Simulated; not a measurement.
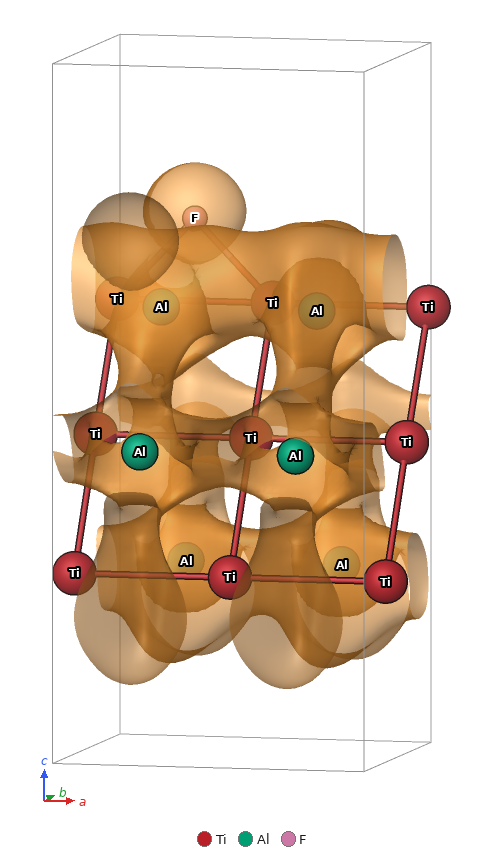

Figure. Ti$_{6}$Al$_{6}$F (slab). Isosurface of the ELF at 0.6 (orange), seen slightly off an axis. Core shells and regions of very low density are left out. Sticks mark near contacts.

A point of a scan over the structure, not its minimum; not relaxed (largest force 1.0 eV/Å); computed without spin polarisation; PAW files of the earlier set (soft_1).

Computed with DFT PBE, scalar-relativistic, plane waves, PAW.

In a PAW calculation such maps are meaningful between the atoms, not at the nuclei.

### Identify the bonds, lone pairs and shells in this picture.

At this value the surface marks out one region wrapped around F (its valence shell) and channels that run through the cell in one direction, counted in one cell of 13 atoms. Counts are for one cell; the picture repeats the cell along the surface. Profiles from the grid: Ti–F (2.03 Å): the ELF peaks at about 0.80 in the valence shell of F, 0.6 Å from its nucleus, and drops to about 0.10 between the two atoms (no localised pair shows between them). Ti–Ti (2.74 Å): the ELF is about 0.30 at the midpoint.

### Metal or insulator at this level of theory?

It is gapless in this calculation (a metal or semimetal).

A run of the PBE relaxation behind this (13 atoms in its input) took 26 s of wall time on 4 threads of Intel Xeon 6975P-C (Granite Rapids), with a peak memory of 1.3 GiB. Launch command: `dft run input.yaml --threads 4 --pin off --max-ram 12288MiB --backend cpu --events-out ev --progress --plain --runs-dir out`. The host was shared with other jobs. The program was a development build.
